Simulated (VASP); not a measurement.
# A VASP study of BiPO4 (r2SCAN): structure first, properties next, part 2 of 5

Aim: relax BiPO4, then compute properties on the relaxed cell. The start is a computed cell from the Materials Project.

VASP 6.6.1; r2SCAN; plane waves and PAW (Bi_d, P, O).

So far, gap on the k-mesh (eV): step 2 (relaxing cell and atoms (r2SCAN)) 4.58.

## 3. Density, ELF and potential (r2SCAN)

The relaxed cell gets a fresh self-consistent run, on a basis set for its own volume, to fix the density and to check the remaining stress.

INCAR

```
SYSTEM = BiPO4
PREC = Accurate
ENCUT = 520
EDIFF = 1E-06
NELM = 100
ISMEAR = 0
SIGMA = 0.05
LREAL = .FALSE.
ALGO = Normal
METAGGA = R2SCAN
LASPH = .TRUE.
NBANDS = 56
LORBIT = 11
LWAVE = .FALSE.
LCHARG = .TRUE.
ISIF = 2
LELF = .TRUE.
LVHAR = .TRUE.
```

POSCAR

```
BiPO4
1.0
    4.7344267995      0.0000000000      0.0079846223
    0.0000000000      7.1869215062      0.0000000000
   -0.4378036608      0.0000000000      4.7140852845
Bi P O
2 2 8
Direct
    0.8667411071      0.2500000000      0.8647137891
    0.1332588929      0.7500000000      0.1352862109
    0.3446782425      0.2500000000      0.3410283785
    0.6553217575      0.7500000000      0.6589716215
    0.1916799122      0.4175712497      0.1885863219
    0.6875040326      0.7500000000      0.3402228069
    0.8083200878      0.9175712497      0.8114136781
    0.8083200878      0.5824287503      0.8114136781
    0.1916799122      0.0824287503      0.1885863219
    0.3124959674      0.2500000000      0.6597771931
    0.6632187432      0.2500000000      0.3068349532
    0.3367812568      0.7500000000      0.6931650468
```

KPOINTS

```
Automatic mesh
0
Gamma
5 3 5
0 0 0
```

The projector-augmented-wave data sets are Bi_d, P and O (PBE family, release 64).

Started as:

```bash
$ mpirun -np 8 vasp_std
```

Output:

```text
[banner, memory and clock lines left out]
running    8 mpi-ranks, on    1 nodes
 distrk:  each k-point on    8 cores,    1 groups
 distr:  one band on    1 cores,    8 groups

 POSCAR found type information on POSCAR BiP O
 POSCAR found :  3 types and      12 ions
 [... a notice as in an earlier step ...]

 [... a notice as in an earlier step ...]

 LDA part: xc-table for (None), standard interpolation
 POSCAR, INCAR and KPOINTS ok, starting setup
 FFT: planning ... GRIDC
 FFT: planning ... GRID_SOFT
 FFT: planning ... GRID
 WAVECAR not read
 entering main loop
       N       E                     dE             d eps       ncg     rms          rms(c)
DAV:   1     0.947498061716E+03    0.94750E+03   -0.45411E+04  2912   0.179E+03
DAV:   2    -0.774480817696E+02   -0.10249E+04   -0.97284E+03  3176   0.501E+02
DAV:   3    -0.237646263750E+03   -0.16020E+03   -0.15684E+03  3216   0.207E+02
DAV:   4    -0.246472032941E+03   -0.88258E+01   -0.87317E+01  3568   0.512E+01
DAV:   5    -0.246834974613E+03   -0.36294E+00   -0.36247E+00  4040   0.106E+01    0.343E+01
DAV:   6    -0.207261925943E+03    0.39573E+02   -0.26705E+01  4272   0.432E+01    0.181E+01
DAV:   7    -0.207933219045E+03   -0.67129E+00   -0.75631E+00  4096   0.155E+01    0.524E+00
DAV:   8    -0.208031078522E+03   -0.97859E-01   -0.11316E+00  3592   0.713E+00    0.257E+00
DAV:   9    -0.208060455038E+03   -0.29377E-01   -0.18752E-01  3800   0.288E+00    0.568E-01
DAV:  10    -0.208063738275E+03   -0.32832E-02   -0.22068E-02  3464   0.761E-01    0.396E-01
DAV:  11    -0.208064307434E+03   -0.56916E-03   -0.64581E-03  4240   0.572E-01    0.124E-01
DAV:  12    -0.208064229004E+03    0.78430E-04   -0.14734E-03  4160   0.281E-01    0.120E-01
DAV:  13    -0.208064264376E+03   -0.35372E-04   -0.20696E-04  3808   0.964E-02    0.174E-02
DAV:  14    -0.208064265143E+03   -0.76689E-06   -0.20673E-05  3792   0.249E-02    0.164E-02
DAV:  15    -0.208064265881E+03   -0.73829E-06   -0.50298E-06  2936   0.132E-02
   1 F= -.20806427E+03 E0= -.20806427E+03  d E =-.243475E-15
```

It took 46 s on 8 MPI ranks of Intel Xeon 6975P-C (Granite Rapids), shared host; peak memory 1.4 GiB.

OUTCAR, selected parts (step 3):

```text
  LATTYP: Found a simple monoclinic cell.
 ALAT       =     4.7343713537
 B/A-ratio  =     1.5180307942
 C/A-ratio  =     1.0000131335
 COS(beta)  =    -0.0907940466

 Found     26 irreducible k-points:

   ENCUT  =  520.0 eV  38.22 Ry    6.18 a.u.   8.80 13.36  8.80*2*pi/ulx,y,z

   NELECT =      88.0000    total number of electrons

 E-fermi :   3.6902

 k-point     1 :       0.0000    0.0000    0.0000
  band No.  band energies     occupation
    ...
     40       1.9931      2.00000
     41       2.0866      2.00000
     42       2.3018      2.00000
     43       2.3761      2.00000
     44       2.5299      2.00000
     45       8.8812      0.00000
     46       9.7433      0.00000
     47       9.9363      0.00000
     48      10.0056      0.00000
     49      10.3541      0.00000
    ...

 k-point     2 :       0.2000    0.0000    0.0000
  band No.  band energies     occupation
    ...
     40       1.8670      2.00000
     41       2.2851      2.00000
     42       2.3891      2.00000
     43       2.4008      2.00000
     44       2.6491      2.00000
     45       8.7021      0.00000
     46       9.3476      0.00000
     47       9.8610      0.00000
     48       9.8765      0.00000
     49      10.0507      0.00000
    ...

  Total        0.0235521     -0.0836497      0.0127150      0.0000000      0.0000000      0.0088707
  in kB        0.2352147     -0.8354095      0.1269847      0.0000000      0.0000000      0.0885919
  external PRESSURE =      -0.1577367 kB  Pullay stress =       0.0000000 kB

  energy-cutoff  :      520.00
  volume of cell :      160.43
      direct lattice vectors                 reciprocal lattice vectors
     4.734426799  0.000000000  0.007984622     0.211185734  0.000000000  0.019613113
     0.000000000  7.186921506  0.000000000     0.000000000  0.139141634  0.000000000
    -0.437803661  0.000000000  4.714085285    -0.000357702  0.000000000  0.212097011

 POSITION                                       TOTAL-FORCE (eV/Angst)
 -----------------------------------------------------------------------------------
      3.72495      1.79673      4.08326        -0.006612     -0.000000     -0.006581
      0.57168      5.39019      0.63881         0.006612      0.000000      0.006581
      1.48255      1.79673      1.61039        -0.000658      0.000000      0.001679
      2.81407      5.39019      3.11168         0.000658     -0.000000     -0.001679
      0.82493      3.00105      0.89054        -0.005113     -0.000805     -0.001779
      3.10599      5.39019      1.60933        -0.001770      0.000000     -0.003174
      3.47169      6.59451      3.83153         0.005113     -0.000805      0.001779
      3.47169      4.18587      3.83153         0.005113      0.000805      0.001779
      0.82493      0.59241      0.89054        -0.005113      0.000805     -0.001779
      1.19064      1.79673      3.11274         0.001770      0.000000      0.003174
      3.00563      1.79673      1.45174         0.001621      0.000000     -0.006226
      1.29100      5.39019      3.27033        -0.001621      0.000000      0.006226
 -----------------------------------------------------------------------------------
    total drift:                               -0.000000     -0.000000     -0.000000

  FREE ENERGIE OF THE ION-ELECTRON SYSTEM (eV)
  ---------------------------------------------------
  free  energy   TOTEN  =      -208.0642658813 eV

  energy  without entropy=     -208.0642658813  energy(sigma->0) =     -208.06426588

 total charge
# of ion       s       p       d       tot
------------------------------------------
    1        1.677   0.638  10.008  12.324
    2        1.677   0.638  10.008  12.324
    3        0.905   1.517   0.000   2.422
    4        0.905   1.517   0.000   2.422
    5        1.573   3.610   0.000   5.184
    6        1.577   3.594   0.000   5.171
    7        1.573   3.610   0.000   5.184
    8        1.573   3.610   0.000   5.184
    9        1.573   3.610   0.000   5.184
   10        1.577   3.594   0.000   5.171
   11        1.577   3.595   0.000   5.171
   12        1.577   3.595   0.000   5.171
--------------------------------------------------
tot         17.764  33.129  20.016  70.909

[... 4 parts as in an earlier step ...]

[... 7 further parts left out ...]
```

Numbers from this step:

* SCF cycles: 15
* free energy (TOTEN): -208.0643 eV
* Fermi energy: 3.690 eV
* pressure: -0.01577 GPa
* least direct gap on the k-mesh: 4.916 eV

Valence electrons inside each PAW sphere by angular momentum. Sphere charges, by row:

```tsv
atom	s (e)	p (e)	d (e)	tot (e)
Bi1	1.677	0.638	10.01	12.32
Bi2	1.677	0.638	10.01	12.32
P3	0.905	1.517	0	2.422
P4	0.905	1.517	0	2.422
O5	1.573	3.61	0	5.184
O6	1.577	3.594	0	5.171
O7	1.573	3.61	0	5.184
O8	1.573	3.61	0	5.184
O9	1.573	3.61	0	5.184
O10	1.577	3.594	0	5.171
O11	1.577	3.595	0	5.171
O12	1.577	3.595	0	5.171
```

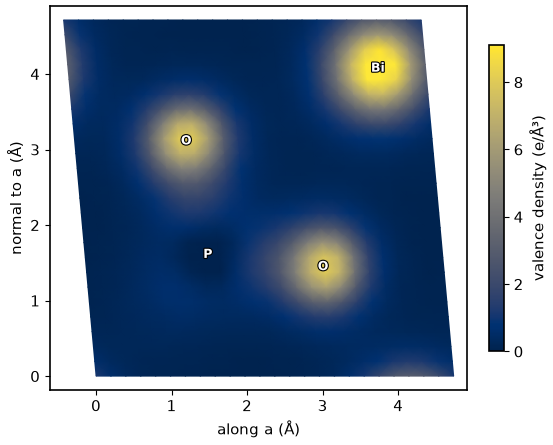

Valence density in the ac plane at fractional y = 0.250, with atoms of Bi and P and O within 0.2 Å of it. It is the smooth field of the valence electrons, not physical close to the nuclei.

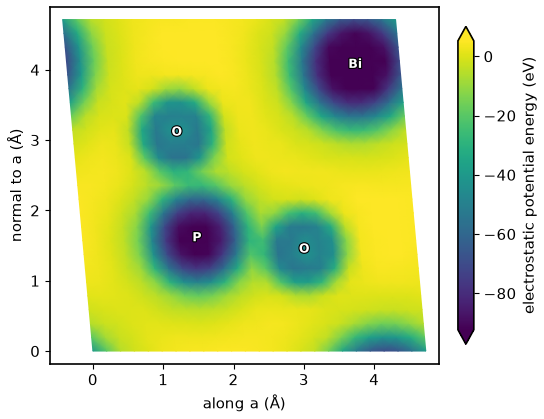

Electrostatic potential energy in the ac plane at fractional y = 0.250, with atoms of Bi and P and O within 0.2 Å of it. With pseudopotentials it is smooth inside the atoms' cores, unlike the true potential.

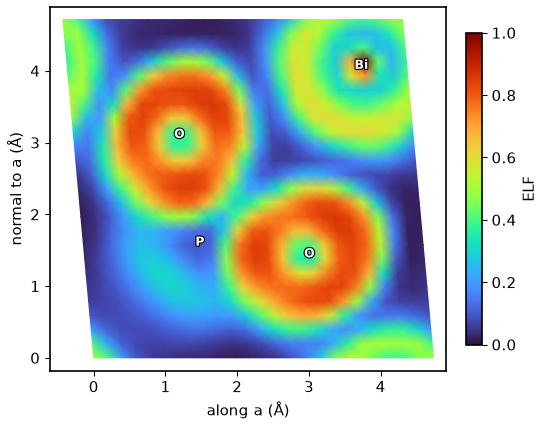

ELF in the ac plane at fractional y = 0.250, with atoms of Bi and P and O within 0.2 Å of it. It is the smooth field of the valence electrons, not physical close to the nuclei.

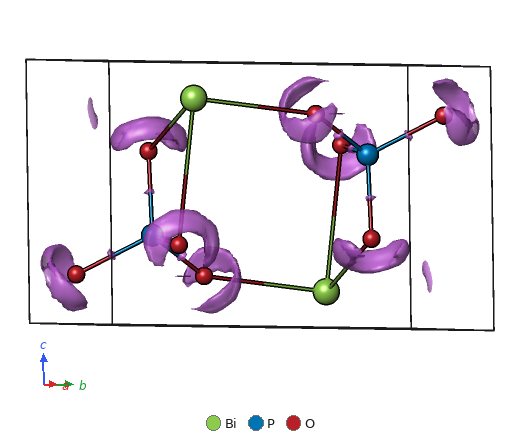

Surface of ELF = 0.85.

In this run the pressure is -0.02 GPa, small enough to go on.

## 4. Bands along the symmetry lines (r2SCAN)

The mesh alone shows little of the dispersion and can miss band extrema, so KPOINTS_OPT adds a path through the symmetry points after the self-consistent cycle.

Edit INCAR of step 3 so:

```diff
@@ -11,8 +11,6 @@
 LASPH = .TRUE.
-NBANDS = 56
+NBANDS = 72
 LORBIT = 11
 LWAVE = .FALSE.
-LCHARG = .TRUE.
-ISIF = 2
-LELF = .TRUE.
-LVHAR = .TRUE.
+LCHARG = .FALSE.
+KPAR = 8
```

POSCAR is that of step 3.

KPOINTS is that of step 3.

KPOINTS_OPT

```
Line mode
12
Line-mode
Reciprocal
  0.00000000   0.00000000   0.00000000 GAMMA
  0.45837615   0.00000000   0.45837615 X

  0.45837615   0.00000000   0.45837615 X
  0.50000000   0.00000000   0.00000000 S

  0.50000000   0.00000000   0.00000000 S
  0.50000000   0.50000000   0.00000000 R

  0.50000000   0.50000000   0.00000000 R
  0.45837615   0.50000000   0.45837615 A

  0.45837615   0.50000000   0.45837615 A
  0.00000000   0.50000000   0.00000000 Z

  0.00000000   0.50000000   0.00000000 Z
  0.00000000   0.00000000   0.00000000 GAMMA

  0.00000000   0.00000000   0.00000000 GAMMA
  0.50000000   0.00000000  -0.50000000 Y

  0.50000000   0.00000000  -0.50000000 Y
  0.54162385   0.00000000  -0.45837615 X1

  0.54162385   0.00000000  -0.45837615 X1
  0.54162385   0.50000000  -0.45837615 A1

  0.54162385   0.50000000  -0.45837615 A1
  0.50000000   0.50000000  -0.50000000 T

  0.50000000   0.50000000  -0.50000000 T
  0.50000000   0.00000000  -0.50000000 Y

  0.00000000   0.50000000   0.00000000 Z
  0.50000000   0.50000000  -0.50000000 T
```

Started as:

```bash
$ mpirun -np 8 vasp_std
```

Output:

```text
[banner, memory and clock lines left out]
running    8 mpi-ranks, on    1 nodes
 distrk:  each k-point on    1 cores,    8 groups
 distr:  one band on    1 cores,    1 groups

 POSCAR found type information on POSCAR BiP O
 POSCAR found :  3 types and      12 ions
 [... a notice as in an earlier step ...]

 [... a notice as in an earlier step ...]

 LDA part: xc-table for (None), standard interpolation
 POSCAR, INCAR and KPOINTS ok, starting setup
 FFT: planning ... GRIDC
 FFT: planning ... GRID_SOFT
 FFT: planning ... GRID
 WAVECAR not read
 entering main loop
       N       E                     dE             d eps       ncg     rms          rms(c)
DAV:   1     0.890229042861E+03    0.89023E+03   -0.42639E+04  3744   0.139E+03
DAV:   2    -0.820001328330E+02   -0.97223E+03   -0.88453E+03  3952   0.407E+02
DAV:   3    -0.239365594246E+03   -0.15737E+03   -0.15251E+03  4336   0.168E+02
DAV:   4    -0.246579439805E+03   -0.72138E+01   -0.71599E+01  4520   0.380E+01
DAV:   5    -0.246838852768E+03   -0.25941E+00   -0.25932E+00  5192   0.716E+00    0.344E+01
DAV:   6    -0.207271785103E+03    0.39567E+02   -0.17656E+01  5168   0.337E+01    0.179E+01
DAV:   7    -0.207937753387E+03   -0.66597E+00   -0.69587E+00  5304   0.123E+01    0.524E+00
DAV:   8    -0.208037677736E+03   -0.99924E-01   -0.89299E-01  4840   0.569E+00    0.255E+00
DAV:   9    -0.208063052906E+03   -0.25375E-01   -0.19198E-01  4864   0.249E+00    0.747E-01
DAV:  10    -0.208064244741E+03   -0.11918E-02   -0.22323E-02  4304   0.661E-01    0.466E-01
DAV:  11    -0.208064189753E+03    0.54988E-04   -0.51760E-03  5520   0.461E-01    0.131E-01
DAV:  12    -0.208064219418E+03   -0.29665E-04   -0.85374E-04  4640   0.169E-01    0.107E-01
DAV:  13    -0.208064263621E+03   -0.44203E-04   -0.13204E-04  4648   0.749E-02    0.156E-02
DAV:  14    -0.208064265989E+03   -0.23679E-05   -0.15650E-05  4624   0.237E-02    0.821E-03
DAV:  15    -0.208064266139E+03   -0.15029E-06   -0.15198E-06  3760   0.521E-03
   1 F= -.20806427E+03 E0= -.20806427E+03  d E =-.501398E-22
 Start KPOINTS_OPT (optional k-point list driver)
k-point batch [1-26\144]
       N       E                     dE             ncg
DAV:   1     0.118896838608E+05   -0.35849E+05     3760
DAV:   2    -0.128595884652E+05   -0.24749E+05     3944
DAV:   3    -0.168802144068E+05   -0.40206E+04     4296
DAV:   4    -0.170627256997E+05   -0.18251E+03     4512
DAV:   5    -0.170687161509E+05   -0.59905E+01     5264
DAV:   6    -0.170688500474E+05   -0.13390E+00     4968
DAV:   7    -0.170688525902E+05   -0.25428E-02     5344
DAV:   8    -0.170688526428E+05   -0.52611E-04     5000
DAV:   9    -0.170688526435E+05   -0.64548E-06     3280
[...]
k-point batch [131-144\144]
       N       E                     dE             ncg
DAV:   1     0.380737647692E+05   -0.19517E+05     2016
DAV:   2     0.247023651286E+05   -0.13371E+05     2104
DAV:   3     0.225154405783E+05   -0.21869E+04     2344
DAV:   4     0.224141252481E+05   -0.10132E+03     2424
DAV:   5     0.224108282065E+05   -0.32970E+01     2768
DAV:   6     0.224107477469E+05   -0.80460E-01     2632
DAV:   7     0.224107457077E+05   -0.20392E-02     2856
DAV:   8     0.224107456788E+05   -0.28881E-04     2640
DAV:   9     0.224107456784E+05   -0.41394E-06     1736
```

Elapsed: 4 min, on 8 MPI ranks; peak memory 4.7 GiB.

Parts of OUTCAR (step 4):

```text
 Found     26 irreducible k-points:

   k-points           NKPTS =     26   k-points in BZ     NKDIM =     26   number of bands    NBANDS=     72

   NELECT =      88.0000    total number of electrons

 E-fermi :   3.7526

 k-point     1 :       0.0000    0.0000    0.0000
  band No.  band energies     occupation
    ...
     40       1.9924      2.00000
     41       2.0860      2.00000
     42       2.3011      2.00000
     43       2.3754      2.00000
     44       2.5293      2.00000
     45       8.8812      0.00000
     46       9.7433      0.00000
     47       9.9363      0.00000
     48      10.0055      0.00000
     49      10.3539      0.00000
    ...

 k-point     2 :       0.2000    0.0000    0.0000
  band No.  band energies     occupation
    ...
     40       1.8663      2.00000
     41       2.2844      2.00000
     42       2.3884      2.00000
     43       2.4001      2.00000
     44       2.6485      2.00000
     45       8.7021      0.00000
     46       9.3475      0.00000
     47       9.8608      0.00000
     48       9.8764      0.00000
     49      10.0507      0.00000
    ...

  Total        0.0553571     -0.0526287      0.0444411      0.0000000      0.0000000      0.0084722
  in kB        0.5528510     -0.5256028      0.4438328      0.0000000      0.0000000      0.0846117
  external PRESSURE =       0.1570270 kB  Pullay stress =       0.0000000 kB

 POSITION                                       TOTAL-FORCE (eV/Angst)
 -----------------------------------------------------------------------------------
      3.72495      1.79673      4.08326        -0.006822     -0.000000     -0.006835
      0.57168      5.39019      0.63881         0.006822      0.000000      0.006835
      1.48255      1.79673      1.61039        -0.000608      0.000000      0.001733
      2.81407      5.39019      3.11168         0.000608      0.000000     -0.001733
      0.82493      3.00105      0.89054        -0.004480     -0.001930     -0.001099
      3.10599      5.39019      1.60933        -0.002125      0.000000     -0.001844
      3.47169      6.59451      3.83153         0.004480     -0.001930      0.001099
      3.47169      4.18587      3.83153         0.004480      0.001930      0.001099
      0.82493      0.59241      0.89054        -0.004480      0.001930     -0.001099
      1.19064      1.79673      3.11274         0.002125      0.000000      0.001844
      3.00563      1.79673      1.45174         0.000268      0.000000     -0.005970
      1.29100      5.39019      3.27033        -0.000268      0.000000      0.005970
 -----------------------------------------------------------------------------------
    total drift:                               -0.000000     -0.000000     -0.000000

  FREE ENERGIE OF THE ION-ELECTRON SYSTEM (eV)
  ---------------------------------------------------
  free  energy   TOTEN  =      -208.0642661392 eV

  energy  without entropy=     -208.0642661392  energy(sigma->0) =     -208.06426614

 total charge
# of ion       s       p       d       tot
------------------------------------------
    1        1.677   0.638  10.008  12.324
    2        1.677   0.638  10.008  12.324
    3        0.905   1.517   0.000   2.422
    4        0.905   1.517   0.000   2.422
    5        1.573   3.610   0.000   5.184
    6        1.577   3.594   0.000   5.171
    7        1.573   3.610   0.000   5.184
    8        1.573   3.610   0.000   5.184
    9        1.573   3.610   0.000   5.184
   10        1.577   3.594   0.000   5.171
   11        1.577   3.595   0.000   5.171
   12        1.577   3.595   0.000   5.171
--------------------------------------------------
tot         17.764  33.129  20.016  70.910

[... 8 parts as in an earlier step ...]

[... 5 further parts left out ...]
```

Spin-orbit coupling is off here; with elements this heavy it splits and shifts levels by tenths of an eV or more.

This step gave:

| Item | Value |
| --- | --- |
| bands | 72 |
| Fermi energy | 3.753 eV |
| pressure | 0.01570 GPa |
| least gap on mesh and path | 4.344 eV |
| least direct gap on mesh and path | 4.634 eV |
| valence top at k | 0.5, 0.4545, 0 |
| conduction bottom at k | 0.5, 0, 0 |
| least direct gap at k | 0.5, 0.3182, 0 |

The electronic bands at the labelled points (eV, zero at the valence-band top; v1 is the highest filled band, c1 the lowest empty one):

```tsv
point	v4	v3	v2	v1	c1	c2	c3	c4
Γ	-1.39	-1.17	-1.10	-0.94	5.41	6.27	6.46	6.53
X	-0.86	-0.76	-0.41	-0.34	5.47	5.72	5.77	5.84
S	-0.61	-0.57	-0.33	-0.32	4.34	5.02	6.09	6.16
R	-0.66	-0.66	0.00	0.00	4.77	4.77	5.63	5.63
A	-0.49	-0.49	-0.39	-0.39	5.33	5.33	5.77	5.77
Z	-1.12	-1.12	-0.94	-0.94	5.73	5.73	5.93	5.93
Γ	-1.39	-1.17	-1.10	-0.94	5.41	6.27	6.46	6.53
Y	-0.85	-0.74	-0.40	-0.33	5.46	5.76	5.78	5.84
X1	-0.86	-0.76	-0.41	-0.34	5.47	5.72	5.77	5.84
A1	-0.49	-0.49	-0.39	-0.39	5.33	5.33	5.77	5.77
T	-0.49	-0.49	-0.38	-0.38	5.34	5.34	5.76	5.76
Y	-0.85	-0.74	-0.40	-0.33	5.46	5.76	5.78	5.84
jump to Z	-1.12	-1.12	-0.94	-0.94	5.73	5.73	5.93	5.93
T	-0.49	-0.49	-0.38	-0.38	5.34	5.34	5.76	5.76
```

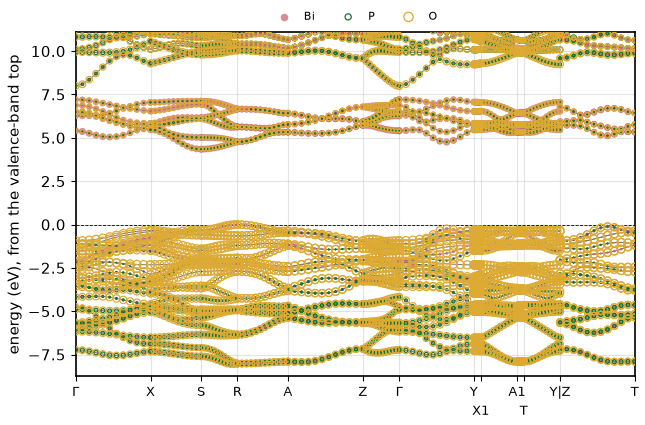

Electronic bands along the path; dots are coloured as in the legend, and their area grows with the weight.

The path lowers the gap by 0.23 eV against the mesh alone, so a band edge lies off the mesh.

[end of part 2 of 5]

[Lines on the potential files, build, host, timing and source positions are cut from VASP's logs without a mark.]

[Logs are printed without paths, hosts, clocks, repeated set-up lines and the standing remarks that a program may print on its own settings, such as how far it seeks lower states.]

[Hosts, paths, dates, database ids (printed as entryN), source tags and the programs' standing remarks are cut or masked in the printed files.]

[A measured line is paired with the nearest computed mode of its activity, which favours agreement.]

[In band tables of VASP the shares of atoms and orbitals are scaled to a sum of 1 inside the atoms' spheres.]
